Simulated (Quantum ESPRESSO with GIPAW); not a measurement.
# Reading a static ¹⁵N powder pattern: Ge₃N₄

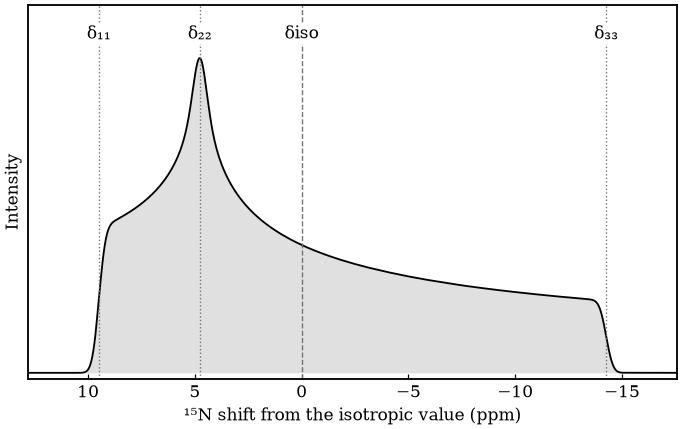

Ge₃N₄ in the hexagonal space group P6₃/m. The magnetic shielding tensors come from a GIPAW calculation (PBEsol, Quantum ESPRESSO), after the atoms had been relaxed in the given cell. The plot shows what one of the N sites, N(1), would give in a powder that doesn't spin, from the shielding tensor alone; couplings to other nuclei are left out, and 0.60 ppm of broadening is added. No reference line is used, so all values count from the isotropic shift.

N(1) has three Ge at 1.84 to 1.85 Å. The pattern begins at δ₁₁ = 9.5 ppm, peaks at δ₂₂ = 4.8 ppm and ends at δ₃₃ = −14.3 ppm: the shifts with the field along each of the tensor's own axes. The span is 23.8 ppm and the skew 0.60. Fast spinning at the magic angle would gather all this into one line at zero, the mean of the three. Whether Ge₃N₄ takes this structure at room conditions isn't tested here.

Wall times in the study that this comes from, which may hold more runs than are used here (PBEsol, Ge3N4, 14 atoms, k-mesh 4×4×9, cutoff 55 Ry), all on 8 MPI ranks of Arm Neoverse V1, shared host:

| program | run | wall time |
| --- | --- | --- |
| Quantum ESPRESSO's pw.x | SCF | 94 s |
| Quantum ESPRESSO's gipaw.x | NMR shieldings | 40 min |

Each time is that of one step. Some steps read the files of earlier runs, which need not all be listed here.

[This study's Quantum ESPRESSO runs used a patched development version (8.0dev).]
